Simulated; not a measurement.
# LiF: phonon dispersion

Griceite (LiF) in the cubic space group Fm3̄m, with a = 3.909 Å. The plot shows phonons computed with LDA from force constants that density-functional perturbation theory gave on 4 × 4 × 4 wavevectors (a plane-wave cutoff of 420 eV and 12 × 12 × 12 k-points), at the computed lattice constants. The density of states is smoothed a little.

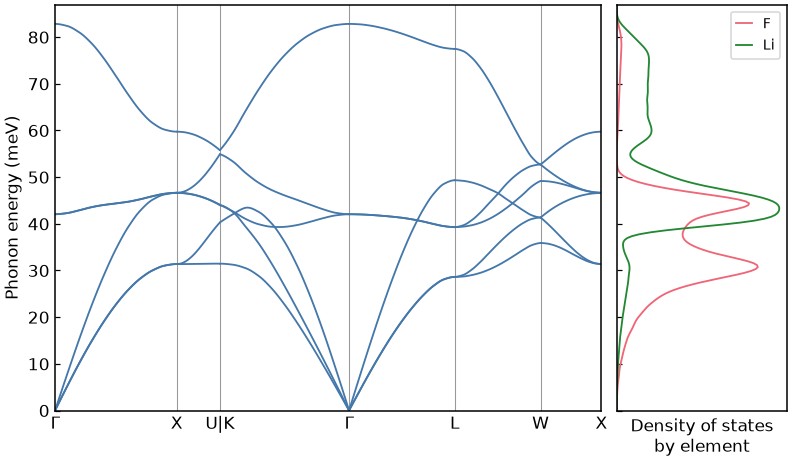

**What do the slopes of the acoustic branches at Γ tell?** The slopes of the acoustic branches next to Γ give speeds of sound towards X of 4.9 km/s for the two transverse waves and 7.4 km/s for the longitudinal one.

**What is the highest frequency on the path, in meV and in cm⁻¹?** 82.8 meV, which is 668 cm⁻¹.

**Which of the acoustic branches coincide along a line from Γ?** Along Γ–X, for example, the two lowest branches coincide: they are the transverse acoustic pair, which reaches 31.4 meV at X.

**How many atoms does the primitive cell hold, judging by the number of branches?** Two: there are 6 branches, three for each atom.

In the lowest 30 % of the frequency range F has 79 % of the density of states, in the highest quarter Li has 89 %. The LO–TO splitting is included. It puts the highest mode at Γ, approached from X, at 82.8 meV; without it all modes there would lie at 42.1 meV or below.

Run time: 37 s on 4 threads of Arm Neoverse V1, shared host (DFPT phonons, LDA, LiF, 2 atoms, k-mesh 12×12×12, cutoff 420 eV, q-mesh 4×4×4).
